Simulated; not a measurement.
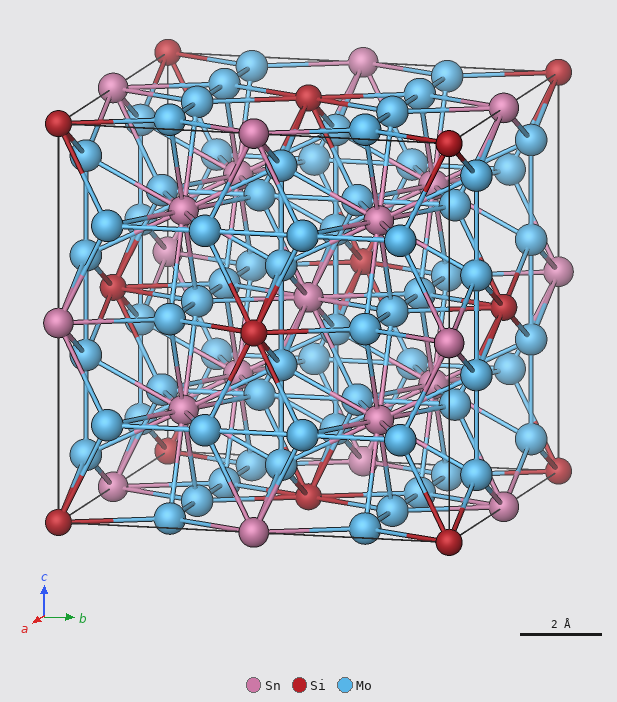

**Figure 1.** The structure as given in the input (ball-and-stick view of the cell 4 times as large as that of the calculation, set on its symmetry axes, seen slightly off an axis). Near neighbours in the crystal (not all of them lie inside the picture): Sn has 12 Mo at 2.83 Å; Si has 12 Mo at 2.83 Å; Mo has 2 Mo at 2.53 Å, 1 Si at 2.83 Å and 3 Sn at 2.83 Å.

**Sn₃Mo₁₂Si: geometry relaxation (part 1 of 3)**

Sn₃Mo₁₂Si (Fm-3, 16 atoms in the cell), computed with DFT PBE, scalar-relativistic, plane waves, PAW, no spin polarisation.

The structure derives from a Materials Project entry. It belongs to a series of runs on one base structure; here: 3 of 4 Si sites taken by Sn, cell and atoms relaxed.

What the program printed
```
Engine: dft, x86_64-unknown-linux-gnu
Pseudopotentials: kind: paw
Pseudopotential: Sn, paw, valence charge 14, recommended cutoff 420 eV (normal), Sn.paw
Pseudopotential: Si, paw, valence charge 4, recommended cutoff 420 eV (normal), Si.paw
Pseudopotential: Mo, paw, valence charge 14, recommended cutoff 420 eV (normal), Mo.paw
Functional definition: PBE
  parameter kappa = 0.804
  parameter beta = 0.06672455060314922
  exchange = pbe_x(kappa = kappa, mu = beta*pi^2/3)
  correlation = pbe_c(beta = beta)
Crystal: 16 atoms, lattice volume = 259.912 Å³
Basis set: ecut = 420 eV, 5029 PW (Γ), exchange–correlation on 96×96×96 points (8 copies of the dense FFT grid, shifted against one another)
Bands: 129, of which v1, the nominal top of the filled ones, is band 107 counted from 1 (106 counted from 0)
Symmetry: 24 space group operations
Space group: Fm-3 (ITA 202), of the structure as read, at distance tolerance 6.4e-5 Å
k-points: 18 of 216
Non-local potential: Sn, projectors of the file, l = 0: 2, l = 1: 2, l = 2: 2, l = 3: 2
Non-local potential: Si, projectors of the file, l = 0: 2, l = 1: 2, l = 2: 2
Non-local potential: Mo, projectors of the file, l = 0: 3, l = 1: 2, l = 2: 2, l = 3: 1
PAW form: soft (Blöchl's): semilocal exchange-correlation on the pseudo side does not see the compensation charge
PAW one-centre angular grid: Sn, 590 points (default); XC on 64 Gauss nodes
PAW one-centre angular grid: Si, 110 points (default); XC on 64 Gauss nodes
PAW one-centre angular grid: Mo, 590 points (default); XC on 64 Gauss nodes
Initial density: superposition of atomic densities (neutral atoms: chi_scale 0, normalization atom), corrected by the library's trained network
Initial wavefunctions: pseudopotential atomic-orbital guess
Functional: x = pbe(κ = 0.804, μ = 0.2195149727645171), c = pbe(β = 0.06672455060314922)
SCF iter   1: F=—  HF=-78180.735763 eV  |F-HF|=—  |Δ(HF+E_count)|=         —  Δρ=5.64e-3  dr2=4.87e-2  ethr=1.77e-3  ⟨swp⟩=5.9  Hψ=8114  notcnv=0
preconditioner: auto → Kerker (q_TF=auto, 2.641 Å⁻¹)  [metal: Δε(μ)=0.018 eV  Ē_g=9.485 eV  σ=0.100 eV  W_gap=0.10  n_scr=64 (ndim 8)  ℏωp=25.0 eV  f_vac=0.000  D(μ)=8.06/eV (n_scr^D=58)]
SCF iter   2: F=—  HF=-78180.730397 eV  |F-HF|=—  |Δ(HF+E_count)|=   5.37e-3  Δρ=3.06e-3  dr2=1.50e-2  ethr=2.27e-5  ⟨swp⟩=2.8  Hψ=4062  notcnv=0
SCF iter   3: F=—  HF=-78180.727730 eV  |F-HF|=—  |Δ(HF+E_count)|=   2.67e-3  Δρ=4.13e-4  dr2=2.50e-4  ethr=7.02e-6  ⟨swp⟩=2.9  Hψ=4046  notcnv=0
SCF iter   4: F=—  HF=-78180.727722 eV  |F-HF|=—  |Δ(HF+E_count)|=   8.36e-6  Δρ=1.02e-4  dr2=2.72e-5  ethr=1.17e-7  ⟨swp⟩=2.1  Hψ=2964  notcnv=0
SCF iter   5: F=—  HF=-78180.727316 eV  |F-HF|=—  |Δ(HF+E_count)|=   4.06e-4  Δρ=2.27e-5  dr2=2.08e-6  ethr=1.27e-8  ⟨swp⟩=2.0  Hψ=3159  notcnv=0
SCF iter   6: F=—  HF=-78180.727315 eV  |F-HF|=—  |Δ(HF+E_count)|=   4.11e-7  Δρ=5.47e-6  dr2=1.57e-7  ethr=9.70e-10  ⟨swp⟩=2.0  Hψ=2903  notcnv=0
SCF iter   7: F=-78180.727315 eV  HF=-78180.727315 eV  |F-HF|=4.44e-9  |Δ(HF+E_count)|=   3.68e-8  Δρ=1.16e-6  dr2=6.10e-9  ethr=4.67e-11  ⟨swp⟩=12.2  Hψ=14506  notcnv=0
SCF 1 converged in 7 iterations: F = -78180.727315 eV  dr2 = 6.10e-9
  greatest PAW one-centre occupation: 0.998 electrons in one spin orbital (limit 2), on the Mo atom at site 15 (counted from 0), in its partial waves of l = 0
relax step   1: F+E_penalty+E_count = -78180.72731528 eV  Δ(F+E_penalty+E_count) = +0.000e0 eV  max|allowed force component| = 8.182e-1 eV/Å  Δτ_max = 0.0000 Å  P = +0.493 GPa  Ω = 259.912 Å³  (7 SCF iters, dr2 threshold 1.00e-7 eV, accepted)
Crystal: 16 atoms, lattice volume = 261.769 Å³
Initial density: handed on by an earlier stage of this run
Initial wavefunctions: those handed on with the density
iter 1 solved again at ethr=8.63e-4 eV; its pass at ethr=3.10e-3 eV (dr2=1.85e0 eV) is discarded
SCF iter   1: F=—  HF=-78180.339338 eV  |F-HF|=—  |Δ(HF+E_count)|=         —  Δρ=2.25e-2  dr2=1.86e0  ethr=8.63e-4  ⟨swp⟩=1.0  Hψ=11159  notcnv=0
preconditioner: auto → Kerker (q_TF=auto, 2.638 Å⁻¹)  [metal: Δε(μ)=0.037 eV  Ē_g=9.400 eV  σ=0.100 eV  W_gap=0.20  n_scr=64 (ndim 8)  ℏωp=24.9 eV  f_vac=0.000  D(μ)=8.67/eV (n_scr^D=58)]
SCF iter   2: F=—  HF=-78180.190804 eV  |F-HF|=—  |Δ(HF+E_count)|=   1.49e-1  Δρ=1.38e-2  dr2=9.06e-1  ethr=8.63e-4  ⟨swp⟩=1.1  Hψ=2323  notcnv=0
SCF iter   3: F=—  HF=-78180.047022 eV  |F-HF|=—  |Δ(HF+E_count)|=   1.44e-1  Δρ=1.95e-3  dr2=2.24e-2  ethr=4.23e-4  ⟨swp⟩=2.0  Hψ=3502  notcnv=0  defer=110
SCF iter   4: F=—  HF=-78180.042054 eV  |F-HF|=—  |Δ(HF+E_count)|=   4.97e-3  Δρ=3.84e-4  dr2=6.62e-4  ethr=1.05e-5  ⟨swp⟩=2.0  Hψ=3081  notcnv=0  defer=110
SCF iter   5: F=—  HF=-78180.041501 eV  |F-HF|=—  |Δ(HF+E_count)|=   5.54e-4  Δρ=1.01e-4  dr2=6.68e-5  ethr=3.09e-7  ⟨swp⟩=2.0  Hψ=2973  notcnv=0  defer=110
SCF iter   6: F=—  HF=-78180.041482 eV  |F-HF|=—  |Δ(HF+E_count)|=   1.83e-5  Δρ=2.97e-5  dr2=5.24e-6  ethr=3.12e-8  ⟨swp⟩=2.0  Hψ=2969  notcnv=0  defer=110
SCF iter   7: F=-78180.041480 eV  HF=-78180.041480 eV  |F-HF|=2.61e-7  |Δ(HF+E_count)|=   1.89e-6  Δρ=7.49e-6  dr2=3.22e-7  ethr=7.48e-10  ⟨swp⟩=14.6  Hψ=17334  notcnv=0
SCF 2 converged in 7 iterations: F = -78180.041480 eV  dr2 = 3.22e-7
  greatest PAW one-centre occupation: 0.998 electrons in one spin orbital (limit 2), on the Mo atom at site 10 (counted from 0), in its partial waves of l = 0
relax step   2: F+E_penalty+E_count = -78180.04148022 eV  Δ(F+E_penalty+E_count) = +6.858e-1 eV  max|allowed force component| = 1.508e0 eV/Å  Δτ_max = 0.1941 Å  P = +3.074 GPa  Ω = 261.769 Å³  energy of the carried Pulay correction = -7.653e-4 eV  (7 SCF iters, dr2 threshold 1.60e-6 eV, rejected (line search))
Crystal: 16 atoms, lattice volume = 262.764 Å³
Basis set: ecut = 420 eV, 5065 PW (Γ), exchange–correlation on 96×96×96 points (8 copies of the dense FFT grid, shifted against one another)
iter 1 solved again at ethr=3.78e-4 eV; its pass at ethr=3.10e-3 eV (dr2=8.09e-1 eV) is discarded
SCF iter   1: F=—  HF=-78181.227423 eV  |F-HF|=—  |Δ(HF+E_count)|=         —  Δρ=1.47e-2  dr2=8.20e-1  ethr=3.78e-4  ⟨swp⟩=1.0  Hψ=10395  notcnv=0
preconditioner: auto → Kerker (q_TF=auto, 2.637 Å⁻¹)  [metal: Δε(μ)=0.032 eV  Ē_g=9.462 eV  σ=0.100 eV  W_gap=0.17  n_scr=64 (ndim 8)  ℏωp=24.9 eV  f_vac=0.000  D(μ)=8.24/eV (n_scr^D=58)]
SCF iter   2: F=—  HF=-78181.166911 eV  |F-HF|=—  |Δ(HF+E_count)|=   6.05e-2  Δρ=9.08e-3  dr2=4.04e-1  ethr=3.78e-4  ⟨swp⟩=1.0  Hψ=2322  notcnv=0
SCF iter   3: F=—  HF=-78181.104761 eV  |F-HF|=—  |Δ(HF+E_count)|=   6.21e-2  Δρ=1.31e-3  dr2=6.98e-3  ethr=1.89e-4  ⟨swp⟩=2.0  Hψ=3434  notcnv=0
SCF iter   4: F=—  HF=-78181.103200 eV  |F-HF|=—  |Δ(HF+E_count)|=   1.56e-3  Δρ=2.03e-4  dr2=3.07e-4  ethr=3.26e-6  ⟨swp⟩=2.0  Hψ=3109  notcnv=0  defer=1
SCF iter   5: F=—  HF=-78181.103104 eV  |F-HF|=—  |Δ(HF+E_count)|=   9.52e-5  Δρ=5.77e-5  dr2=1.79e-5  ethr=1.43e-7  ⟨swp⟩=2.0  Hψ=3222  notcnv=0  defer=1
SCF iter   6: F=—  HF=-78181.102695 eV  |F-HF|=—  |Δ(HF+E_count)|=   4.09e-4  Δρ=1.44e-5  dr2=9.68e-7  ethr=8.35e-9  ⟨swp⟩=2.0  Hψ=3183  notcnv=0  defer=1
SCF iter   7: F=—  HF=-78181.102695 eV  |F-HF|=—  |Δ(HF+E_count)|=   4.43e-7  Δρ=5.00e-6  dr2=1.46e-7  ethr=4.52e-10  ⟨swp⟩=2.0  Hψ=3177  notcnv=0  defer=1
SCF iter   8: F=—  HF=-78181.102695 eV  |F-HF|=—  |Δ(HF+E_count)|=   4.35e-8  Δρ=8.76e-7  dr2=5.00e-9  ethr=6.83e-11  ⟨swp⟩=2.0  Hψ=3178  notcnv=0  defer=1
SCF iter   9: F=-78181.102695 eV  HF=-78181.102695 eV  |F-HF|=1.16e-10  |Δ(HF+E_count)|=   1.25e-9  Δρ=1.98e-7  dr2=1.43e-10  ethr=1.00e-12  ⟨swp⟩=9.1  Hψ=12422  notcnv=0
SCF 3 converged in 9 iterations: F = -78181.102695 eV  dr2 = 1.43e-10
relax step   3: F+E_penalty+E_count = -78181.10269476 eV  Δ(F+E_penalty+E_count) = -3.754e-1 eV  max|allowed force component| = 2.208e-1 eV/Å  Δτ_max = 0.0706 Å  P = -2.044 GPa  Ω = 262.764 Å³  energy of the carried Pulay correction = -1.173e-3 eV  (9 SCF iters, accepted)
Crystal: 16 atoms, lattice volume = 260.957 Å³
iter 1 solved again at ethr=8.19e-6 eV; its pass at ethr=3.10e-3 eV (dr2=1.75e-2 eV) is discarded
SCF iter   1: F=—  HF=-78181.141061 eV  |F-HF|=—  |Δ(HF+E_count)|=         —  Δρ=3.08e-3  dr2=1.83e-2  ethr=8.19e-6  ⟨swp⟩=2.9  Hψ=10393  notcnv=0
preconditioner: auto → Kerker (q_TF=auto, 2.640 Å⁻¹)  [metal: Δε(μ)=0.016 eV  Ē_g=9.452 eV  σ=0.100 eV  W_gap=0.09  n_scr=64 (ndim 8)  ℏωp=25.0 eV  f_vac=0.000  D(μ)=7.63/eV (n_scr^D=58)]
SCF iter   2: F=—  HF=-78181.139779 eV  |F-HF|=—  |Δ(HF+E_count)|=   1.28e-3  Δρ=1.79e-3  dr2=7.92e-3  ethr=8.19e-6  ⟨swp⟩=1.0  Hψ=2322  notcnv=0
SCF iter   3: F=—  HF=-78181.138641 eV  |F-HF|=—  |Δ(HF+E_count)|=   1.14e-3  Δρ=1.73e-4  dr2=1.94e-4  ethr=3.70e-6  ⟨swp⟩=2.0  Hψ=3068  notcnv=0
SCF iter   4: F=—  HF=-78181.138208 eV  |F-HF|=—  |Δ(HF+E_count)|=   4.33e-4  Δρ=4.99e-5  dr2=1.52e-5  ethr=9.06e-8  ⟨swp⟩=2.0  Hψ=3096  notcnv=0
iter 5 did not close the SCF: its close was put off for the readings that it lacked (scf_convergence_deferred on its scf_iter line)
SCF iter   5: F=-78181.138203 eV  HF=-78181.138203 eV  |F-HF|=7.30e-7  |Δ(HF+E_count)|=   4.40e-6  Δρ=1.15e-5  dr2=8.17e-7  ethr=7.11e-9  ⟨swp⟩=2.0  Hψ=3116  notcnv=0
SCF iter   6: F=-78181.138203 eV  HF=-78181.138203 eV  |F-HF|=3.94e-8  |Δ(HF+E_count)|=   2.23e-7  Δρ=3.36e-6  dr2=2.42e-8  ethr=3.82e-10  ⟨swp⟩=8.1  Hψ=15124  notcnv=0
SCF 4 converged in 6 iterations: F = -78181.138203 eV  dr2 = 2.42e-8
  greatest PAW one-centre occupation: 0.998 electrons in one spin orbital (limit 2), on the Mo atom at site 11 (counted from 0), in its partial waves of l = 0
relax step   4: F+E_penalty+E_count = -78181.13820302 eV  Δ(F+E_penalty+E_count) = -3.551e-2 eV  max|allowed force component| = 1.703e-2 eV/Å  Δτ_max = 0.0162 Å  P = -0.480 GPa  Ω = 260.957 Å³  energy of the carried Pulay correction = -4.312e-4 eV  (6 SCF iters, dr2 threshold 1.60e-6 eV, accepted)
Crystal: 16 atoms, lattice volume = 260.382 Å³
iter 1 solved again at ethr=1.26e-7 eV; its pass at ethr=3.10e-3 eV (dr2=2.71e-4 eV) is discarded
SCF iter   1: F=—  HF=-78181.139478 eV  |F-HF|=—  |Δ(HF+E_count)|=         —  Δρ=3.81e-4  dr2=2.61e-4  ethr=1.26e-7  ⟨swp⟩=2.0  Hψ=9916  notcnv=0
preconditioner: auto → Kerker (q_TF=auto, 2.641 Å⁻¹)  [metal: Δε(μ)=0.013 eV  Ē_g=9.465 eV  σ=0.100 eV  W_gap=0.07  n_scr=64 (ndim 8)  ℏωp=25.0 eV  f_vac=0.000  D(μ)=7.77/eV (n_scr^D=58)]
SCF iter   2: F=—  HF=-78181.139450 eV  |F-HF|=—  |Δ(HF+E_count)|=   2.84e-5  Δρ=2.23e-4  dr2=1.10e-4  ethr=1.22e-7  ⟨swp⟩=1.0  Hψ=2322  notcnv=0
SCF iter   3: F=—  HF=-78181.139436 eV  |F-HF|=—  |Δ(HF+E_count)|=   1.40e-5  Δρ=2.19e-5  dr2=3.95e-6  ethr=5.12e-8  ⟨swp⟩=2.0  Hψ=3036  notcnv=0
iter 4 did not close the SCF: its close was put off for the readings that it lacked (scf_convergence_deferred on its scf_iter line)
SCF iter   4: F=-78181.139435 eV  HF=-78181.139435 eV  |F-HF|=3.06e-7  |Δ(HF+E_count)|=   9.05e-7  Δρ=7.57e-6  dr2=3.62e-7  ethr=1.84e-9  ⟨swp⟩=2.0  Hψ=3087  notcnv=0
iter 5 did not close the SCF: its close was put off for the readings that it lacked (scf_convergence_deferred on its scf_iter line)
SCF iter   5: F=-78181.139435 eV  HF=-78181.139435 eV  |F-HF|=2.49e-8  |Δ(HF+E_count)|=   1.00e-7  Δρ=2.09e-6  dr2=2.63e-8  ethr=1.69e-10  ⟨swp⟩=2.0  Hψ=3068  notcnv=0
SCF iter   6: F=-78181.139435 eV  HF=-78181.139435 eV  |F-HF|=6.98e-10  |Δ(HF+E_count)|=   7.38e-9  Δρ=5.63e-7  dr2=5.64e-10  ethr=1.23e-11  ⟨swp⟩=5.6  Hψ=12444  notcnv=0
SCF 5 converged in 6 iterations: F = -78181.139435 eV  dr2 = 5.64e-10
relax step   5: F+E_penalty+E_count = -78181.13943491 eV  Δ(F+E_penalty+E_count) = -1.232e-3 eV  max|allowed force component| = 7.937e-3 eV/Å  Δτ_max = 0.0020 Å  P = -0.005 GPa  Ω = 260.382 Å³  energy of the carried Pulay correction = -1.940e-4 eV  (6 SCF iters, dr2 threshold 5.77e-7 eV, accepted)
Initial wavefunctions: pseudopotential atomic-orbital guess (no wavefunctions were taken with the density)
iter 1 solved again at ethr=4.83e-8 eV; its pass at ethr=3.10e-3 eV (dr2=1.03e-4 eV) is discarded
SCF iter   1: F=—  HF=-78181.140010 eV  |F-HF|=—  |Δ(HF+E_count)|=         —  Δρ=5.69e-5  dr2=1.79e-7  ethr=4.83e-8  ⟨swp⟩=4.6  Hψ=15154  notcnv=0
preconditioner: auto → Kerker (q_TF=auto, 2.641 Å⁻¹)  [metal: Δε(μ)=0.013 eV  Ē_g=9.464 eV  σ=0.100 eV  W_gap=0.08  n_scr=64 (ndim 8)  ℏωp=25.0 eV  f_vac=0.000  D(μ)=7.77/eV (n_scr^D=58)]
SCF iter   2: F=—  HF=-78181.139624 eV  |F-HF|=—  |Δ(HF+E_count)|=   3.86e-4  Δρ=2.89e-5  dr2=4.62e-8  ethr=8.35e-11  ⟨swp⟩=2.3  Hψ=3749  notcnv=0
iter 3 did not close the SCF: its close was put off for the readings that it lacked (scf_convergence_deferred on its scf_iter line)
SCF iter   3: F=-78181.139628 eV  HF=-78181.139628 eV  |F-HF|=4.37e-11  |Δ(HF+E_count)|=   4.20e-6  Δρ=2.81e-7  dr2=1.30e-10  ethr=2.16e-11  ⟨swp⟩=1.0  Hψ=2322  notcnv=0
iter 4 did not close the SCF: its close was put off for the readings that it lacked (scf_convergence_deferred on its scf_iter line)
SCF iter   4: F=-78181.139628 eV  HF=-78181.139628 eV  |F-HF|=1.46e-11  |Δ(HF+E_count)|=  1.02e-10  Δρ=7.62e-8  dr2=2.60e-11  ethr=1.00e-12  ⟨swp⟩=1.2  Hψ=2326  notcnv=0
iter 5 did not close the SCF: its close was put off for the readings that it lacked (scf_convergence_deferred on its scf_iter line)
SCF iter   5: F=-78181.139628 eV  HF=-78181.139628 eV  |F-HF|=1.46e-11  |Δ(HF+E_count)|=    0.00e0  Δρ=2.52e-8  dr2=3.97e-12  ethr=1.00e-12  ⟨swp⟩=1.0  Hψ=2322  notcnv=0
iter 6 did not close the SCF: its close was put off for the readings that it lacked (scf_convergence_deferred on its scf_iter line)
SCF iter   6: F=-78181.139628 eV  HF=-78181.139628 eV  |F-HF|=2.91e-11  |Δ(HF+E_count)|=    0.00e0  Δρ=7.64e-9  dr2=1.80e-13  ethr=1.00e-12  ⟨swp⟩=1.0  Hψ=2322  notcnv=0
SCF iter   7: F=-78181.139628 eV  HF=-78181.139628 eV  |F-HF|=0.00e0  |Δ(HF+E_count)|=  1.46e-11  Δρ=1.56e-9  dr2=1.00e-14  ethr=1.00e-12  ⟨swp⟩=3.9  Hψ=7432  notcnv=0
SCF 6 converged in 7 iterations: F = -78181.139628 eV  dr2 = 1.00e-14
relax step   6: F+E_penalty+E_count = -78181.13962795 eV  Δ(F+E_penalty+E_count) = -1.930e-4 eV  max|allowed force component| = 7.930e-3 eV/Å  Δτ_max = 0.0000 Å  P = -0.008 GPa  Ω = 260.382 Å³  stress off target by 7.64e-3 GPa  SCF on the basis re-selected at this cell (its energy is not comparable with the rows above)  (7 SCF iters)
```

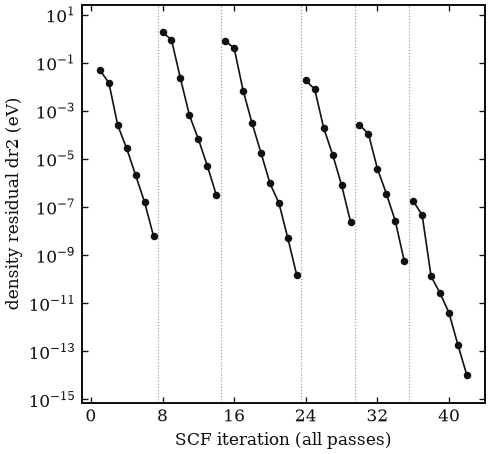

**Figure 2.** Convergence of the self-consistent field: density residual dr2 against the SCF iteration. The dotted lines part the SCF passes of the relaxation: geometry steps, rejected trials and re-solves on a re-selected basis. The 6 passes take 6 to 9 iterations each, 42 in all.

Time and hardware: the PBE cell relaxation behind this (16 atoms in its input) took 1.9 min of wall time on 2 threads of Intel Xeon Platinum 8259CL (Skylake/Cascade Lake), with a peak memory of 1 GiB. Launch command: `dft run input.yaml --threads 2 --pin off --max-ram 5120MiB --backend cpu --events-out ev --progress --plain --runs-dir out`. The host was shared, so the time is rough. The program was a development build.
